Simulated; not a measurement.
**Geometry relaxation, with input and output: C₂H₅NSi**

System: C₂H₅NSi.
Method: RKS PBE-D4/def2-SVP.

Figures and captions count atoms from 1; the log counts them from 0 in places.

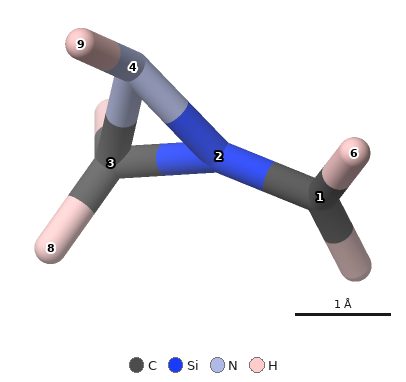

The input geometry (stick view, seen at a tilt; atoms are numbered from 1 in the order of the input).

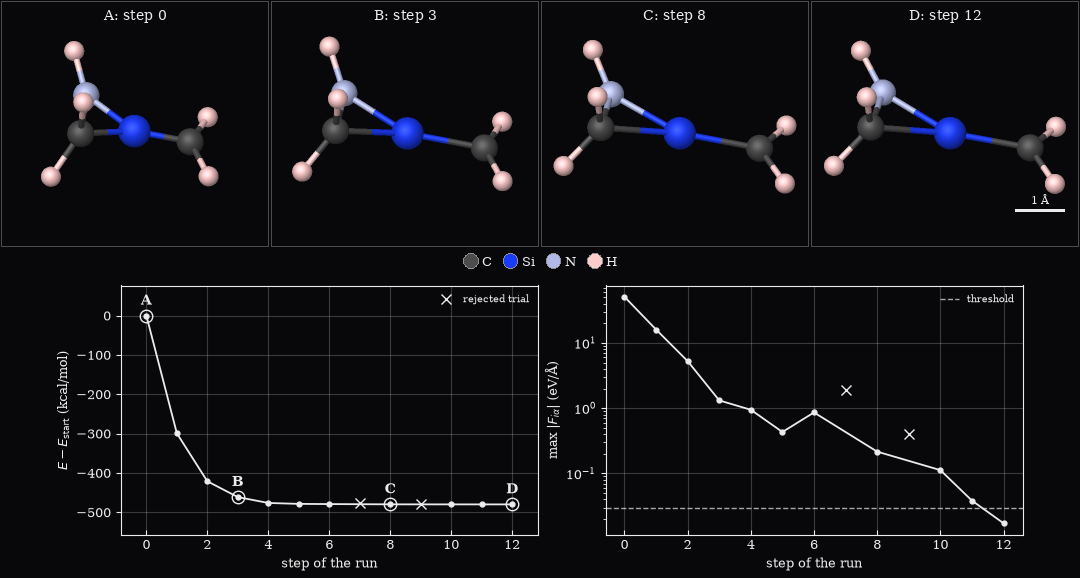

Frames of the relaxation (ball-and-stick view, seen at a tilt) above the curves, on which the letters mark them (the first geometry is step 0 here and step 1 in the log).

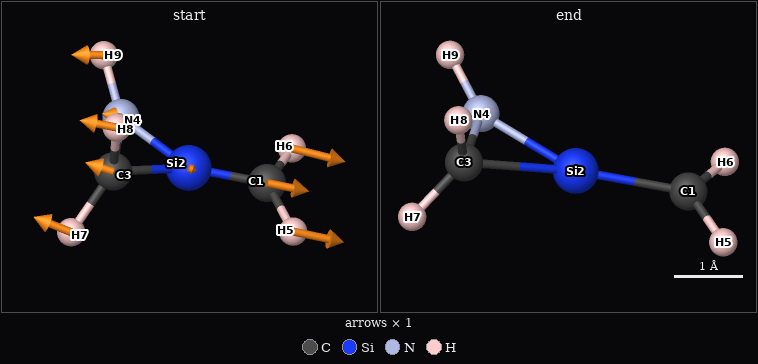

Before (left) and after (right) the relaxation, at one scale (ball-and-stick view, seen at a tilt). The orange arrows give the displacements, at true length. Over 12 geometry steps the energy falls by 479.6 kcal/mol. The largest force component goes from 51 to 0.017 eV/Å. The line search rejected the trial steps at points 7, 9 (counted from 0) and went back. H6 moves most after the best rigid fit: 0.83 Å. Largest moves by element: H 0.83 Å, C 0.65 Å, N 0.33 Å, Si 0.13 Å. Distances before and after: C1–Si2 1.188 → 1.710 Å, Si2–C3 1.353 → 1.861 Å, Si2–N4 1.395 → 1.693 Å, C3–N4 1.605 → 1.504 Å. Among the angles that change: C3–Si2–N4 71.4° → 49.8°, H5–C1–H6 137.2° → 118.5°, Si2–N4–C3 53.1° → 70.9°. (Atoms are counted from 1 in the order of the input.)

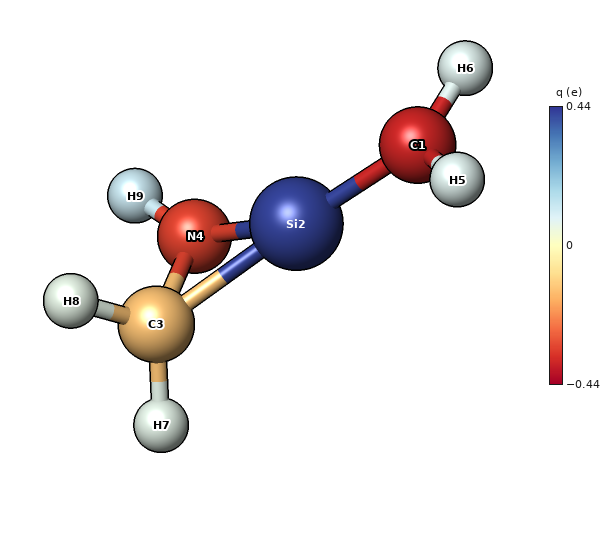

Mulliken charges, as the colour of each atom (ball-and-stick view, seen at a tilt; atoms are numbered from 1 in the order of the input). By element: C −0.37 to −0.13, Si +0.42, N −0.32 and H +0.06 to +0.12 e.

The input and output of the run follow.

### Input file
```yaml
crystal:
  periodic: [false, false, false]
  atoms:
    - {symbol: C, position_ang: [-0.473135, 1.092706, -0.811971]}
    - {symbol: Si, position_ang: [-0.165130, 0.145778, -0.164004]}
    - {symbol: C, position_ang: [0.631613, -0.929103, 0.039765]}
    - {symbol: N, position_ang: [-0.438615, -0.375987, 1.100233]}
    - {symbol: H, position_ang: [-0.039663, 1.066813, -1.815375]}
    - {symbol: H, position_ang: [-1.144097, 1.703940, -0.273844]}
    - {symbol: H, position_ang: [0.325595, -1.872320, -0.414785]}
    - {symbol: H, position_ang: [1.698714, -0.657132, 0.268073]}
    - {symbol: H, position_ang: [-0.395282, -0.174696, 2.071908]}
basis:
  gaussian: {orbitals: def2-SVP}
hamiltonian: {xc: pbe, dispersion: d4}
relax: {f_tol: 0.03, max_steps: 250}
```

Command:
```bash
dft run in.yaml --threads 2 --pin off --events-out ev --progress --plain --max-ram 4352MiB
```

### Output
```
Functional definition: PBE
  name "PBE"
  cite "Perdew, Burke & Ernzerhof, Phys. Rev. Lett. 77, 3865 (1996) doi:10.1103/PhysRevLett.77.3865"
  parent pbe
  parameter kappa = 0.804
  parameter beta = 0.06672455060314922
  exchange = pbe_x(kappa = kappa, mu = beta*pi^2/3)
  correlation = pbe_c(beta = beta)
974 factors; their error is unknown
mean field evaluation 1: about -11460.0637 eV, gradient 1.1e2 eV
mean field evaluation 2: about -11390.8787 eV, gradient 1.7e2 eV
mean field evaluation 4: about -11484.8645 eV, gradient 1.9e1 eV
mean field evaluation 8: about -11485.6813 eV, gradient 2.5e-1 eV
mean field evaluation 16: about -11485.6208 eV, gradient 2.7e-4 eV
mean field -11485.62078504 eV, -422.0887786168 hartree, gradient 7.2e-5 eV, S^2 0.000000; 0 other end points of the search recorded, 0 dependent functions left out
the calculation of the forces begins
reference -11485.62081531 eV, -422.0887797292 hartree; 19, 19 occupied and 66, 66 virtual orbitals, 974 factors
relax step   1: F+E_penalty+E_count = -11485.80483675 eV  Δ(F+E_penalty+E_count) = +0.000e0 eV  max|allowed force component| = 5.082e1 eV/Å  Δτ_max = 0.0000 Å  (26 SCF iters, accepted)
these checks for a lower state are left out or cut short: starts, cluster_reference, orbital_swaps, neighbouring_geometries, increment
974 factors; their error is unknown
mean field -11498.57970637 eV, -422.5650101918 hartree, gradient 1.0e-5 eV, S^2 0.000000; 0 other end points of the search recorded, 0 dependent functions left out
[... from here on the field's lines of each further geometry are left out, up to the last ...]
relax step   2: F+E_penalty+E_count = -11498.77144845 eV  Δ(F+E_penalty+E_count) = -1.297e1 eV  max|allowed force component| = 1.602e1 eV/Å  Δτ_max = 0.1902 Å  (35 SCF iters, accepted)
relax step   3: F+E_penalty+E_count = -11504.05699049 eV  Δ(F+E_penalty+E_count) = -5.286e0 eV  max|allowed force component| = 5.256e0 eV/Å  Δτ_max = 0.1987 Å  (36 SCF iters, accepted)
relax step   4: F+E_penalty+E_count = -11505.79729882 eV  Δ(F+E_penalty+E_count) = -1.740e0 eV  max|allowed force component| = 1.316e0 eV/Å  Δτ_max = 0.1945 Å  (37 SCF iters, accepted)
relax step   5: F+E_penalty+E_count = -11506.44606616 eV  Δ(F+E_penalty+E_count) = -6.488e-1 eV  max|allowed force component| = 9.454e-1 eV/Å  Δτ_max = 0.1950 Å  (30 SCF iters, accepted)
relax step   6: F+E_penalty+E_count = -11506.54743736 eV  Δ(F+E_penalty+E_count) = -1.014e-1 eV  max|allowed force component| = 4.319e-1 eV/Å  Δτ_max = 0.2000 Å  (28 SCF iters, accepted)
relax step   7: F+E_penalty+E_count = -11506.56878499 eV  Δ(F+E_penalty+E_count) = -2.135e-2 eV  max|allowed force component| = 8.600e-1 eV/Å  Δτ_max = 0.1914 Å  (29 SCF iters, accepted)
relax step   8: F+E_penalty+E_count = -11506.47334297 eV  Δ(F+E_penalty+E_count) = +9.544e-2 eV  max|allowed force component| = 1.891e0 eV/Å  Δτ_max = 0.1958 Å  (35 SCF iters, rejected (line search))
relax step   9: F+E_penalty+E_count = -11506.59672644 eV  Δ(F+E_penalty+E_count) = -2.794e-2 eV  max|allowed force component| = 2.159e-1 eV/Å  Δτ_max = 0.0979 Å  (29 SCF iters, accepted)
relax step  10: F+E_penalty+E_count = -11506.59551154 eV  Δ(F+E_penalty+E_count) = +1.215e-3 eV  max|allowed force component| = 4.057e-1 eV/Å  Δτ_max = 0.1000 Å  (28 SCF iters, rejected (line search))
relax step  11: F+E_penalty+E_count = -11506.60171861 eV  Δ(F+E_penalty+E_count) = -4.992e-3 eV  max|allowed force component| = 1.125e-1 eV/Å  Δτ_max = 0.0423 Å  (29 SCF iters, accepted)
relax step  12: F+E_penalty+E_count = -11506.60247095 eV  Δ(F+E_penalty+E_count) = -7.523e-4 eV  max|allowed force component| = 3.837e-2 eV/Å  Δτ_max = 0.0356 Å  (31 SCF iters, accepted)
the calculation of the forces begins
reference -11506.43044361 eV, -422.8535194641 hartree; 19, 19 occupied and 66, 66 virtual orbitals, 974 factors
relax step  13: F+E_penalty+E_count = -11506.60283377 eV  Δ(F+E_penalty+E_count) = -3.628e-4 eV  max|allowed force component| = 1.727e-2 eV/Å  Δτ_max = 0.0205 Å  (31 SCF iters, accepted)
974 factors; their error is unknown
mean field -11506.43040966 eV, -422.8535182163 hartree, gradient 2.3e-5 eV, S^2 0.000000; 1 other end points of the search recorded, 0 dependent functions left out
the calculation of the forces begins
reference -11506.43044361 eV, -422.8535194641 hartree; 19, 19 occupied and 66, 66 virtual orbitals, 974 factors
Total energy: -11506.60286772 eV, -422.8598559332 hartree
Atom 0 at    -0.692390     1.603722    -1.147870 Å, force    -0.003648     0.002240     0.005187 eV/Å
Atom 1 at    -0.212368     0.233627    -0.245052 Å, force     0.016004    -0.017268     0.006807 eV/Å
Atom 2 at     0.768644    -1.245189     0.314311 Å, force    -0.002256     0.004847    -0.000538 eV/Å
Atom 3 at    -0.251475    -0.611879     1.220669 Å, force    -0.003049     0.004543     0.007725 eV/Å
Atom 4 at    -0.387713     1.689040    -2.200707 Å, force    -0.005641     0.002523     0.000018 eV/Å
Atom 5 at    -1.405580     2.338328    -0.746469 Å, force     0.005132    -0.003012    -0.002679 eV/Å
Atom 6 at     0.552651    -2.282202    -0.015272 Å, force    -0.003593    -0.002335    -0.003989 eV/Å
Atom 7 at     1.839180    -1.110053     0.579521 Å, force     0.000946     0.004733    -0.000252 eV/Å
Atom 8 at    -0.210950    -0.615395     2.240869 Å, force    -0.003897     0.003728    -0.012279 eV/Å
Dipole moment:     0.148219    -0.175414     0.259449 e Å
```

### Trajectory as extended XYZ (Å, eV, eV/Å), 11 of the 13 frames kept, from step=1 to step=13
```
9
Properties=species:S:1:pos:R:3:forces:R:3 step=1 energy=-11485.80484
C    -0.4731    1.0927   -0.8120  -15.8757  50.8170 -36.7465
Si   -0.1651    0.1458   -0.1640    0.8504 -18.5321  14.0793
C     0.6316   -0.9291    0.0398   18.5474 -24.9775   6.8875
N    -0.4386   -0.3760    1.1002   -2.6549  -8.2487  15.3839
H    -0.0397    1.0668   -1.8154   -0.7455   1.6077  -0.5402
H    -1.1441    1.7039   -0.2738   -1.1497   2.1169  -0.7400
H     0.3256   -1.8723   -0.4148    0.7668  -0.9553   0.4744
H     1.6987   -0.6571    0.2681   -0.3715  -1.0978  -0.0393
H    -0.3953   -0.1747    2.0719    0.6326  -0.7301   1.2408
9
Properties=species:S:1:pos:R:3:forces:R:3 step=2 energy=-11498.77145
C    -0.5322    1.2374   -0.9204   -4.6989  16.0153 -12.2335
Si   -0.1747    0.1331   -0.1564   -2.4930  -0.2644   0.3057
C     0.6964   -1.0416    0.0937    8.3534 -11.1892   4.1973
N    -0.4430   -0.4304    1.1796   -1.0884  -5.3919   7.2886
H    -0.0757    1.1659   -1.8819   -0.2764   1.4527  -1.5248
H    -1.1927    1.8154   -0.3462   -1.4138   2.2365  -0.3410
H     0.3738   -1.9462   -0.3908    0.5310  -1.4573   0.3457
H     1.7297   -0.7190    0.2834    0.4066  -0.9810   0.2512
H    -0.3817   -0.2146    2.1390    0.6795  -0.4207   1.7110
9
Properties=species:S:1:pos:R:3:forces:R:3 step=3 energy=-11504.05699
C    -0.5962    1.3790   -1.0316   -1.6076   5.2563  -3.8299
Si   -0.2072    0.1590   -0.1877   -1.0696  -0.1571   0.5239
C     0.7514   -1.1331    0.1411    1.6686  -3.1086   2.1598
N    -0.4420   -0.4987    1.2390    0.3836  -2.5516   1.7036
H    -0.1165    1.3168   -2.0014   -0.4637   1.2283  -0.8413
H    -1.2763    1.9742   -0.4316   -0.4653   1.2581  -0.8999
H     0.4281   -2.0728   -0.3064    0.5590  -0.8276   0.4712
H     1.7767   -0.8159    0.3549    0.4827  -0.7853   0.2728
H    -0.3179   -0.3084    2.2238    0.5123  -0.3124   0.4399
9
Properties=species:S:1:pos:R:3:forces:R:3 step=5 energy=-11506.44607
C    -0.6747    1.5807   -1.1450   -0.0117  -0.1481   0.3033
Si   -0.2627    0.2072   -0.2266    0.0671  -0.0272   0.0806
C     0.7690   -1.2269    0.2505   -0.9454   0.1463   0.8029
N    -0.3744   -0.6595    1.2397    0.9331  -0.3892  -0.5006
H    -0.2753    1.6171   -2.1727   -0.3435   0.3777   0.0980
H    -1.3929    2.2663   -0.6600    0.1166   0.1855  -0.5830
H     0.5352   -2.2607   -0.0741    0.3026   0.0687   0.0746
H     1.8146   -1.0211    0.5582   -0.0562  -0.2129  -0.0245
H    -0.1389   -0.5031    2.2299   -0.0625  -0.0008  -0.2513
9
Properties=species:S:1:pos:R:3:forces:R:3 step=6 energy=-11506.54744
C    -0.6797    1.5982   -1.1132   -0.1331   0.2304  -0.4185
Si   -0.1720    0.2260   -0.2313   -0.3173   0.1645  -0.3669
C     0.7778   -1.2634    0.3227   -0.2879   0.0408  -0.1335
N    -0.3389   -0.6818    1.1917    0.4319  -0.0656   0.1938
H    -0.4712    1.6474   -2.1996    0.1622   0.0004   0.2432
H    -1.3413    2.3962   -0.7260    0.0975  -0.2841   0.1012
H     0.6102   -2.2983   -0.0327   -0.0586   0.0016  -0.0123
H     1.8380   -1.0930    0.5925    0.0393   0.0348   0.2686
H    -0.2229   -0.5313    2.1959    0.0660  -0.1229   0.1245
9
Properties=species:S:1:pos:R:3:forces:R:3 step=7 energy=-11506.56878
C    -0.7356    1.5790   -1.1435    0.4166   0.1955  -0.7971
Si   -0.2243    0.2130   -0.2458   -0.0369   0.0828   0.0554
C     0.7498   -1.2624    0.3054    0.1329   0.0043   0.0826
N    -0.2992   -0.6733    1.2166   -0.1058   0.1545   0.1017
H    -0.3074    1.7439   -2.1776   -0.4403  -0.1991   0.8600
H    -1.4434    2.3304   -0.7534    0.0856  -0.1228  -0.0096
H     0.5613   -2.3004   -0.0309   -0.0060  -0.0354  -0.0247
H     1.8051   -1.1118    0.6154    0.0459  -0.0137  -0.1077
H    -0.1064   -0.5184    2.2138   -0.0920  -0.0661  -0.1607
9
Properties=species:S:1:pos:R:3:forces:R:3 step=8 energy=-11506.47334 accepted=F
C    -0.5799    1.6749   -1.0871   -0.8171   0.2624   0.3005
Si   -0.2352    0.2728   -0.1634    0.1454   0.4858  -1.8915
C     0.7725   -1.2312    0.2988   -0.1767   0.1364  -0.2132
N    -0.2332   -0.5944    1.2189    0.1847  -0.7174   1.1773
H    -0.3933    1.5764   -2.1609    0.1946   0.0532  -0.2645
H    -1.4610    2.3064   -0.8189    0.4967  -0.1307  -0.0188
H     0.5195   -2.2657   -0.0176    0.1204   0.1070  -0.0515
H     1.8542   -1.0813    0.5099   -0.1065  -0.0854   0.1715
H    -0.2436   -0.6579    2.2203   -0.0413  -0.1113   0.7902
9
Properties=species:S:1:pos:R:3:forces:R:3 step=9 energy=-11506.59673
C    -0.7094    1.5894   -1.1474    0.0903   0.0513  -0.1682
Si   -0.2194    0.2259   -0.2397   -0.0270  -0.1089   0.0980
C     0.7652   -1.2501    0.3066   -0.0867  -0.0138   0.1007
N    -0.2882   -0.6587    1.2176   -0.0032   0.2040  -0.2159
H    -0.3774    1.6906   -2.1976   -0.0726  -0.0249   0.2137
H    -1.3832    2.3553   -0.7349   -0.0106  -0.0457  -0.0171
H     0.5714   -2.2917   -0.0193    0.0286   0.0071  -0.0476
H     1.8280   -1.0895    0.5840    0.0277  -0.0168   0.0141
H    -0.1871   -0.5712    2.2307    0.0534  -0.0523   0.0223
9
Properties=species:S:1:pos:R:3:forces:R:3 step=11 energy=-11506.60172
C    -0.6812    1.6092   -1.1389   -0.0402  -0.0021  -0.0073
Si   -0.2157    0.2304   -0.2403    0.0049   0.0264  -0.1125
C     0.7651   -1.2489    0.3122    0.0080   0.0422   0.0040
N    -0.2657   -0.6262    1.2182   -0.0112  -0.0241   0.0269
H    -0.3832    1.6866   -2.1950    0.0034   0.0047   0.0208
H    -1.4148    2.3320   -0.7506    0.0379  -0.0097   0.0039
H     0.5565   -2.2838   -0.0268   -0.0098  -0.0125   0.0153
H     1.8322   -1.1083    0.5861    0.0080  -0.0012  -0.0052
H    -0.1934   -0.5910    2.2351   -0.0010  -0.0236   0.0542
9
Properties=species:S:1:pos:R:3:forces:R:3 step=12 energy=-11506.60247
C    -0.6923    1.6029   -1.1470    0.0082   0.0046  -0.0145
Si   -0.2111    0.2300   -0.2490   -0.0192   0.0063   0.0139
C     0.7715   -1.2451    0.3143   -0.0154  -0.0314   0.0147
N    -0.2540   -0.6157    1.2166   -0.0158   0.0384   0.0073
H    -0.4027    1.6824   -2.2047    0.0057   0.0120   0.0054
H    -1.3899    2.3479   -0.7374   -0.0067  -0.0196  -0.0025
H     0.5585   -2.2836   -0.0126    0.0115   0.0010  -0.0140
H     1.8402   -1.1046    0.5828    0.0137  -0.0038  -0.0002
H    -0.2203   -0.6143    2.2370    0.0180  -0.0076  -0.0102
9
Properties=species:S:1:pos:R:3:forces:R:3 step=13 energy=-11506.60283
C    -0.6924    1.6037   -1.1479   -0.0036   0.0022   0.0052
Si   -0.2124    0.2336   -0.2451    0.0160  -0.0173   0.0068
C     0.7686   -1.2452    0.3143   -0.0023   0.0048  -0.0005
N    -0.2515   -0.6119    1.2207   -0.0030   0.0045   0.0077
H    -0.3877    1.6890   -2.2007   -0.0056   0.0025   0.0000
H    -1.4056    2.3383   -0.7465    0.0051  -0.0030  -0.0027
H     0.5527   -2.2822   -0.0153   -0.0036  -0.0023  -0.0040
H     1.8392   -1.1101    0.5795    0.0009   0.0047  -0.0003
H    -0.2109   -0.6154    2.2409   -0.0039   0.0037  -0.0123
```

### Key numbers

```csv
quantity,value
outcome,converged
total energy,−11506.6029 eV
mean-field energy,−11506.4304 eV
dispersion energy,−0.1724 eV
SCF solution under orbital rotations,stable
largest force (length of the vector) at the end,0.025 eV/Å
dipole moment,1.66 D
hardware,"2 threads of Arm Neoverse V2, 23 GiB of memory available, shared host"
wall time,15 s (CPU time 28 s)
peak memory,0.12 GiB
```
